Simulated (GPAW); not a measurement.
## How little is enough? Convergence of the optics of MgS (Niningerite)

Which mesh, basis and number of bands does the spectrum of MgS (Niningerite) need?

Calculated with GPAW 26.7.0; DFT, PBE, plane-wave PAW (GPAW data sets), scalar-relativistic, RPA, optical limit.

### 1. The structure

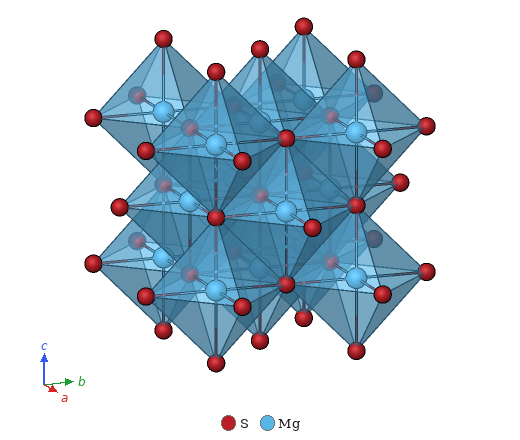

The starting structure, seen slightly off an axis (sulfur red, magnesium blue). This picture shows the conventional cell, with its axes. Some periodic images of atoms are drawn too.

### 2. Ground state

First the ground state: is it a metal or has it a gap?

gs.py reads:

```python
from ase import Atoms
from ase.dft.bandgap import bandgap
from gpaw import GPAW, PW, FermiDirac

atoms = Atoms(['S', 'Mg'],
              cell=[[0.000000000000, 2.601650000000, 2.601650000000],
                    [2.601650000000, 0.000000000000, 2.601650000000],
                    [2.601650000000, 2.601650000000, 0.000000000000]],
              scaled_positions=[[0.500000000000, 0.500000000000, 0.500000000000],
                                [0.000000000000, 0.000000000000, 0.000000000000]],
              pbc=[True, True, True])
atoms.calc = GPAW(mode=PW(500), xc='PBE', kpts={'size': (7, 7, 7), 'gamma': True},
                  occupations=FermiDirac(0.05), maxiter=150, txt='gs.txt')
print('energy (eV)', atoms.get_potential_energy())
print('Fermi level (eV)', atoms.calc.get_fermi_level())
print('valence electrons', atoms.calc.get_number_of_electrons())
print('gap (eV)', bandgap(atoms.calc, output=None)[0])
print('direct gap (eV)', bandgap(atoms.calc, direct=True, output=None)[0])
atoms.calc.write('gs.gpw')
```

Started as:

```sh
$ OMP_NUM_THREADS=1 python gs.py
```

Numbers of over 12 decimals in the logs are rounded to 6 here.

The log of the run:

```text
__  _  _
 | _ |_)|_||  |
 |__||  | ||/\| - 26.7.0

Versions:
  Python: 3.12.14
  ASE:    3.29.0
  Numpy:  2.5.5
  Scipy:  1.18.1
  Libxc:  7.0.0

Input parameters:
  mode=PW(ecut=500.0),
  kpts=MonkhorstPack(size=(7, 7, 7), gamma=True),
  maxiter=150,
  occupations=Occupations(name='fermi-dirac', width=0.05, fixmagmom=False),
  xc=XC(name='PBE')

Diagonalizing LCAO Hamiltonian
Converting LCAO to pw mode

[...]
|         10 |        17.891 |     0.000 |
|         11 |        17.891 |     0.000 |

Gap: 3.007 eV
Transition (v -> c):
  (s=0, k=0, n=7, [0.00, 0.00, 0.00]) -> (s=0, k=16, n=8, [0.43, 0.43, 0.00])
Direct/indirect transitions are different
Direct gap: 3.724 eV
Transition at: (s=0, k=0, n=7, [0.00, 0.00, 0.00])

--- standard output ---
energy (eV) -8.590969
Fermi level (eV) 5.863697
valence electrons 16.0
gap (eV) 3.007050
direct gap (eV) 3.724336
[key lines of the parts left out:]
Converged in 8 steps
Free energy:      -8.590969
dipole moment: (-7.470902, -7.470902, -7.470902)  # |e|*Ang
```

The job ended after 5.4 s (1 thread of Arm Neoverse V1, shared host; peak memory 0.13 GiB).

There is a gap, 3.01 eV on this mesh (points off the mesh can give less), so no carriers' term is needed.

### 3. Bands for the response

The response needs many more empty bands than the density does.

nscf.py reads:

```python
from ase.dft.bandgap import bandgap
from gpaw import GPAW, FermiDirac

calc = GPAW('gs.gpw').fixed_density(kpts={'size': (12, 12, 12), 'gamma': True}, nbands=44, convergence={'bands': 38},
                                    occupations=FermiDirac(0.001), txt='nscf.txt')
print('gap (eV)', bandgap(calc, output=None)[0])
print('direct gap (eV)', bandgap(calc, direct=True, output=None)[0])
print('top band over the Fermi level (eV)', min(calc.get_eigenvalues(kpt=k)[37] for k in range(len(calc.get_ibz_k_points()))) - calc.get_fermi_level())
calc.write('full.gpw', mode='all')
```

Started as:

```sh
$ OMP_NUM_THREADS=1 python nscf.py
```

The log of the run:

```text
Diagonalizing LCAO Hamiltonian
Converting LCAO to pw mode
convergence criteria:
- Maximum integral of absolute [eigenst]ate change: 4e-08 eV^2 / valence electron
maximum number of iterations: 150

SCF iterations
|iter     |      energy | eigst |  dens |
|iter:   1||             | +3.79 |       |
|iter:   2||             | +2.47 |       |
|iter:   3||             | +1.53 |       |
[...]
|iter:  13||             | -6.36 |       |
|iter:  14||             | -7.01 |       |
|iter:  15||             | -7.48c|       |
SCF steps: 15
  __  _  _
 | _ |_)|_||  |
 |__||  | ||/\| - 26.7.0

Versions:
  Python: 3.12.14
  ASE:    3.29.0
  Numpy:  2.5.5
  Scipy:  1.18.1
  Libxc:  7.0.0

Input parameters:
  mode=PW(ecut=500.0),
  convergence={'bands': 38},
  gpts=array([20, 20, 20]),
  kpts=MonkhorstPack(size=(12, 12, 12), gamma=True),
  maxiter=150,
  nbands=44,
  occupations=Occupations(name='fermi-dirac', width=0.001, fixmagmom=False),
  parallel={},
  xc=XC(name='PBE')

--- standard output ---
gap (eV) 2.793744
direct gap (eV) 3.724336
top band over the Fermi level (eV) 41.758746
```

The job ended after 61 s (1 thread; peak memory 0.19 GiB).

### 4. Dielectric function, RPA

Transitions between filled and empty bands, summed over the zone, give the optical response, so mesh, band count and broadening shape it.

The induced potential is part of this response.

df.py reads:

```python
from gpaw.response.df import DielectricFunction

df = DielectricFunction('full.gpw', frequencies={'type': 'nonlinear', 'domega0': 0.03, 'omega2': 8},
                        ecut=60,
                        eta=0.15,
                        nbands=38,
                        txt='df.txt')
for direction in ['x']:
    df.get_dielectric_function(xc='RPA', direction=direction, filename=f'df_{direction}.csv')
```

Started as:

```sh
$ OMP_NUM_THREADS=1 python df.py
```

The log of the run:

```text
Using integrator: PointIntegrator
NonLinearFrequencyDescriptor(from 0.000 to 122.319 eV, 557 points)
Nonperiodic BCs:  [False False False]
Using integrator: PointIntegrator
NonLinearFrequencyDescriptor(from 0.000 to 122.319 eV, 557 points)
Nonperiodic BCs:  [False False False]

Calculating chi0 body with:
    Ground state adapter containing:
    Number of spins: 1
    Number of kpoints: 1728
    Number of irreducible kpoints: 72
    Number of completely occupied states: 8
    Number of partially occupied states: 8

    Linear response parametrization:
    q_c: [0.0, 0.0, 0.0]
[...]
Calculating chi0 optical extensions with:
    Ground state adapter containing:
    Number of spins: 1
    Number of kpoints: 1728
    Number of irreducible kpoints: 72
    Number of completely occupied states: 8
    Number of partially occupied states: 8

    Linear response parametrization:
    Number of frequency points: 557
    Planewave cutoff: 60.0
    Number of bands: 38
    Number of planewaves: 27
    Broadening (eta): 0.15
Integrating chi0 head and wings.

Symmetries of q_c:
    Direct symmetries (Uq -> q): 48
    Indirect symmetries (TUq -> q): 0
In total 48 allowed symmetries.

72 groups of equivalent kpoints. 95.833333% reduction.

Integral kind: spectral function wings
```

Wall time 8.1 s (1 thread); peak memory 0.22 GiB.

Values under the direct gap are tails of Lorentzian lines. Table of Im ε, E ∥ x by photon energy; read off at these points:

```
photon energy (eV)  Im ε, E ∥ x
               0.0            0
               1.0       0.0290
               2.0       0.0704
               3.0        0.160
               4.0        0.705
               5.0         4.49
               6.0         10.8
               6.2         12.7
               7.0         6.60
               8.0         5.22
               8.5         6.59
               9.0         4.03
              10.0         3.01
              11.0         2.46
              12.0         1.79
              13.0         1.34
              14.0        0.830
```

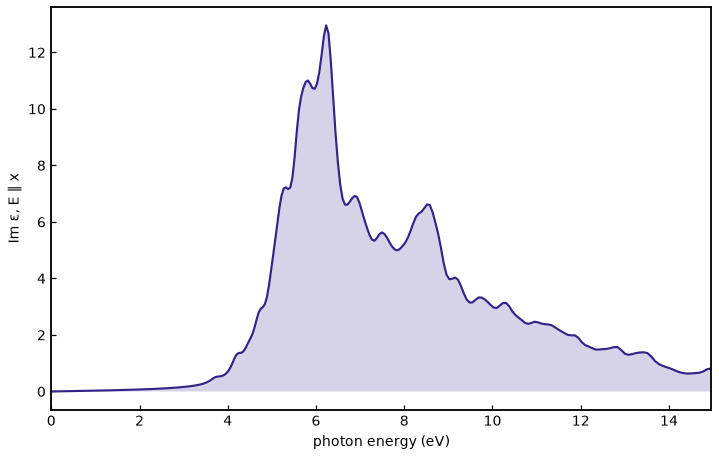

Im ε, E ∥ x, plotted against photon energy.

### 5. K-mesh of the sum at mesh points

A plain sum over mesh points converges slowly, because sharp features of the joint density of states are sampled at few places.

df.py: that of step 4 with these lines changed.

```diff
@@ -5,3 +5,3 @@
                         eta=0.15,
-                        nbands=38,
+                        nbands=28,
                         txt='df.txt')
```

Each run of this series follows a band step on its own mesh, and only the first axis is run.

```
k-mesh of the sum at mesh points  electronic dielectric constant ε∞, mean over x, y and z (by symmetry where fewer were run)  against the last (%)  curve against the last (%)   time  memory (GiB)
                           5×5×5                                                                                       5.454                 +8.59                        41.7  8.4 s          0.21
                           6×6×6                                                                                       5.198                 +3.49                        28.6   11 s          0.21
                           8×8×8                                                                                       5.042                 +0.38                        17.3   18 s          0.21
                        12×12×12                                                                                       5.023                 +0.00                         0.0   69 s          0.22
```

The curve's departure is the area between Im ε of a run and of the last, over the area under the last, as far as both reach. Times are for 1 thread of Arm Neoverse V1, shared host, the bands' step included.

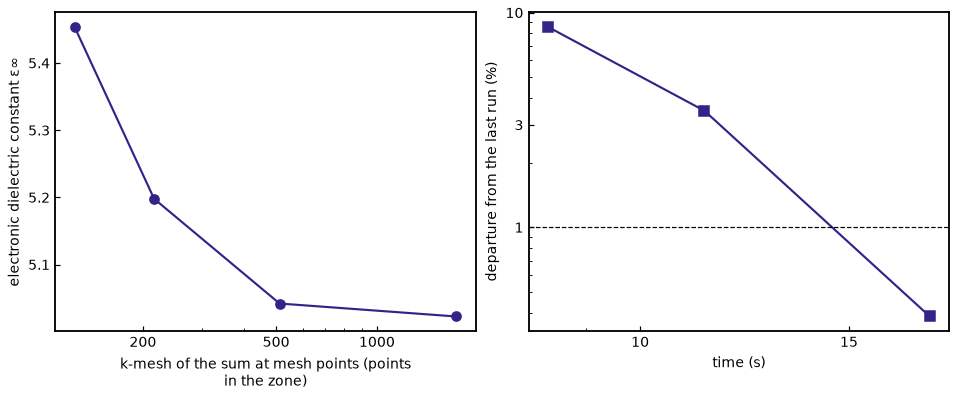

The result against the k-mesh of the sum at mesh points, and its departure from the last run against time; the dashed line marks 1 %.

The Im ε has structure finer than the step of the table below, so its rows give means over 1 eV, whole bins alone (the curve runs from 0 to 15.0 eV). Peaks (eV: height): 5×5×5 5.2: 18.8, 6.1: 19.3, 7.6: 5.21, 9.0: 6.20, 10.4: 6.06; 8×8×8 6.0: 14.7, 7.4: 7.46; 12×12×12 6.2: 13.0, 8.5: 6.62.

The runs together. Im ε against photon energy; means over each step:

```
photon energy (eV)   5×5×5   8×8×8  12×12×12
                 1  0.0383  0.0303    0.0295
                 2  0.0992  0.0749    0.0721
                 3   0.345   0.198     0.173
                 4    1.50   0.925     0.893
                 5    8.79    5.24      4.77
                 6    10.5    10.1      10.8
                 7    4.64    6.08      6.30
                 8    4.16    6.44      5.61
                 9    4.71    4.26      4.62
                10    4.68    2.93      3.11
                11    2.27    2.63      2.43
                12    1.78    1.69      1.79
                13   0.890    1.43      1.43
                14    1.01   0.962     0.871
```

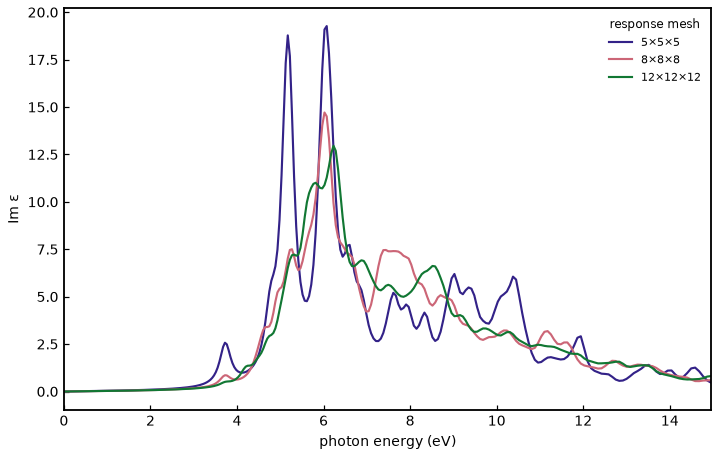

Im ε, plotted against photon energy.

From 8×8×8 on, the result stays within 1 % of the last run, at 25 % of its time. The curve still moves by 17 % between the last two runs.

### 6. Number of bands

Each empty band adds transitions at higher energy and a little to the static response.

df.py: that of step 5 with these lines changed.

```diff
@@ -5,3 +5,3 @@
                         eta=0.15,
-                        nbands=28,
+                        nbands=10,
                         txt='df.txt')
```

The other runs of the series differ from it in this setting alone.

```
number of bands  electronic dielectric constant ε∞, mean over x, y and z (by symmetry where fewer were run)  against the last (%)  time  memory (GiB)
       10 bands                                                                                        4.52                -10.01  65 s          0.22
       12 bands                                                                                       4.881                 -2.83  65 s          0.22
       17 bands                                                                                       4.952                 -1.40  66 s          0.22
       26 bands                                                                                       5.004                 -0.38  67 s          0.22
       38 bands                                                                                       5.023                 +0.00  69 s          0.22
```

Times are for 1 thread of Arm Neoverse V1, shared host, the bands' step included.

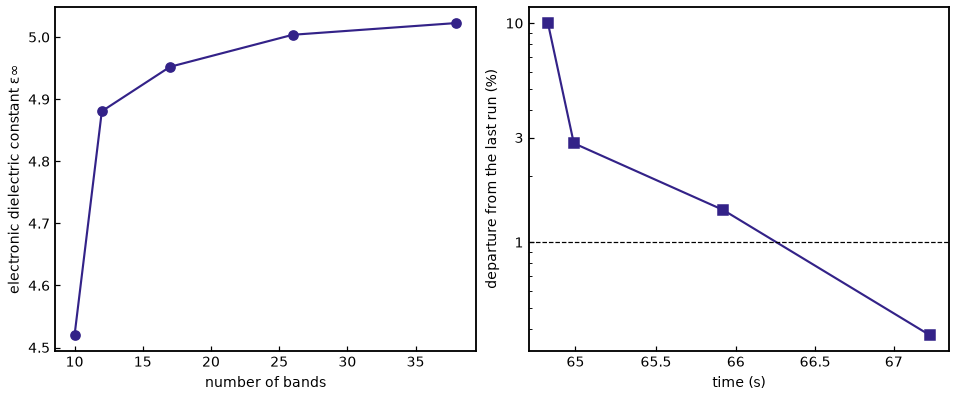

The result against the number of bands, and its departure from the last run against time; the dashed line marks 1 %.

The runs together. The Im ε by photon energy; read off at these points:

```
photon energy (eV)  10 bands  17 bands  38 bands
              0.00         0         0         0
              0.25   0.00666   0.00676   0.00687
              0.50    0.0135    0.0137    0.0139
              0.75    0.0206    0.0209    0.0212
              1.00    0.0282    0.0286    0.0290
              1.25    0.0364    0.0369    0.0375
              1.50    0.0457    0.0463    0.0470
              1.75    0.0562    0.0569    0.0578
              2.00    0.0685    0.0693    0.0704
              2.25    0.0833    0.0841    0.0854
              2.50     0.102     0.102     0.104
              2.75     0.125     0.126     0.128
              3.00     0.157     0.158     0.160
              3.25     0.206     0.207     0.209
              3.50     0.303     0.305     0.307
              3.75     0.514     0.518     0.520
```

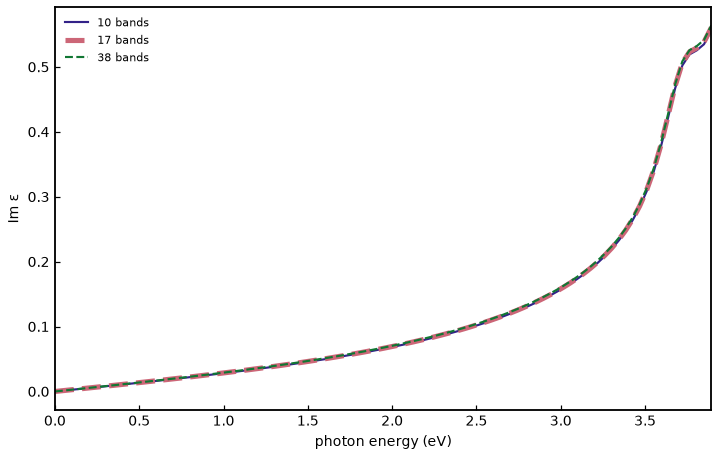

Im ε against photon energy.

From 26 bands on, the result stays within 1 % of the last run, at 97 % of its time.

### 7. Local-field cutoff

This series holds local fields. The dielectric matrix grows with this cutoff, and its cost grows faster.

df.py reads:

```python
from gpaw.response.df import DielectricFunction

df = DielectricFunction('full.gpw', frequencies={'type': 'nonlinear', 'domega0': 0.03, 'omega2': 8},
                        ecut=10,
                        eta=0.15,
                        nbands=38,
                        txt='df.txt')
for direction in ['x']:
    df.get_dielectric_function(xc='RPA', direction=direction, filename=f'df_{direction}.csv')
```

The other runs of the series differ from it in this setting alone.

```
local-field cutoff  electronic dielectric constant ε∞, mean over x, y and z (by symmetry where fewer were run)  against the last (%)  main peak (eV)  curve against the last (%)  time  memory (GiB)
             10 eV                                                                                       5.855                +17.72            6.20                        30.1  68 s           0.2
             20 eV                                                                                       5.125                 +3.04            6.22                         4.3  69 s           0.2
             40 eV                                                                                       5.044                 +1.41            6.22                         4.5  69 s           0.2
             60 eV                                                                                       5.023                 +0.99            6.23                         2.3  69 s          0.22
            100 eV                                                                                       4.979                 +0.12            6.25                         0.2  70 s          0.31
            150 eV                                                                                       4.974                 +0.00            6.25                         0.0  79 s          0.92
```

Times are for 1 thread of Arm Neoverse V1, shared host, the bands' step included.

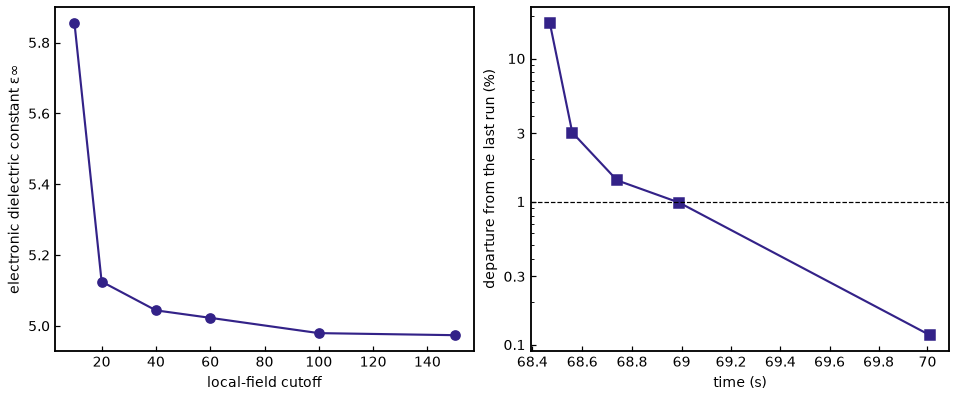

The result against the local-field cutoff, and its departure from the last run against time; the dashed line marks 1 %.

The Im ε has structure finer than the step of the table below, so its rows give means over 1 eV, whole bins alone (the curve runs from 0 to 15.0 eV). Peaks (eV: height): 10 eV 6.2: 16.0; 60 eV 6.2: 13.0, 8.5: 6.62; 150 eV 6.2: 13.0, 8.5: 6.66.

The runs together. Table of Im ε by photon energy; means over each step:

```
photon energy (eV)   10 eV   60 eV  150 eV
                 1  0.0371  0.0295  0.0287
                 2  0.0902  0.0721  0.0699
                 3   0.212   0.173   0.167
                 4    1.02   0.893   0.840
                 5    5.95    4.77    4.45
                 6    13.7    10.8    10.6
                 7    9.15    6.30    6.42
                 8    8.66    5.61    5.64
                 9    4.58    4.62    4.66
                10    3.08    3.11    3.13
                11    2.01    2.43    2.44
                12    1.24    1.79    1.80
                13   0.859    1.43    1.45
                14   0.490   0.871   0.883
```

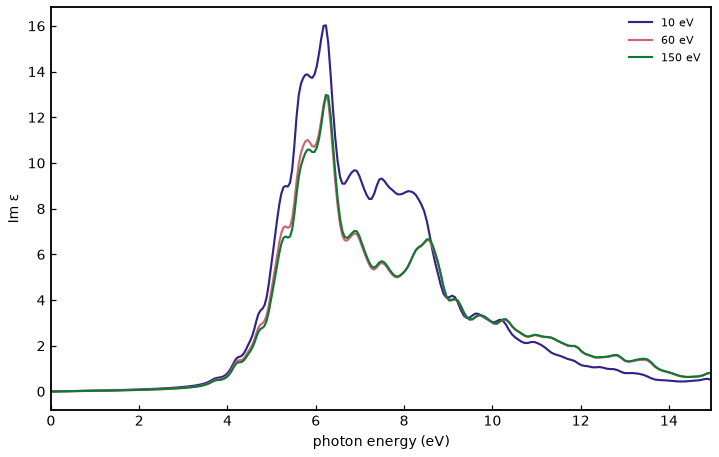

Im ε, plotted against photon energy.

From 60 eV on, the result stays within 1 % of the last run, at 87 % of its time. The whole curve is within 5 % from 20 eV on. The first run holds no local fields at all, since the cutoff lies under the shortest reciprocal vector.

### 8. Summary of results

```
k-mesh of the sum at mesh points : 8×8×8 (5.042, 18 s)
number of bands                  : 26 bands (5.004, 67 s)
local-field cutoff               : 60 eV (5.023, 69 s)
```

**Reading.** Settings that hold the static response within 1 %: local-field cutoff: 60 eV; number of bands: 26 bands; k-mesh of the sum at mesh points: 8×8×8. The static response is most sensitive to the local-field cutoff, where the cheapest run is off by 17.7 %. For the whole curve within 5 %: local-field cutoff: 20 eV. Converging each setting alone doesn't prove that they hold together. Convergence concerns the numerics only. Excitons and phonon-assisted transitions are missing; PBE gaps are as a rule too small, which pulls the onset down and ε∞ up. The sum runs over mesh points, so small or evenly spaced maxima can still be ripples of the mesh.

[Machine, clock and banner lines and Python warnings are left out of the logs.]

[Logs are printed without paths, hosts, clocks, repeated set-up lines and the standing remarks that a program may print on its own settings, such as how far it seeks lower states.]

[Hosts, paths, dates, database ids (printed as entryN), source tags and the programs' standing remarks are cut or masked in the printed files.]
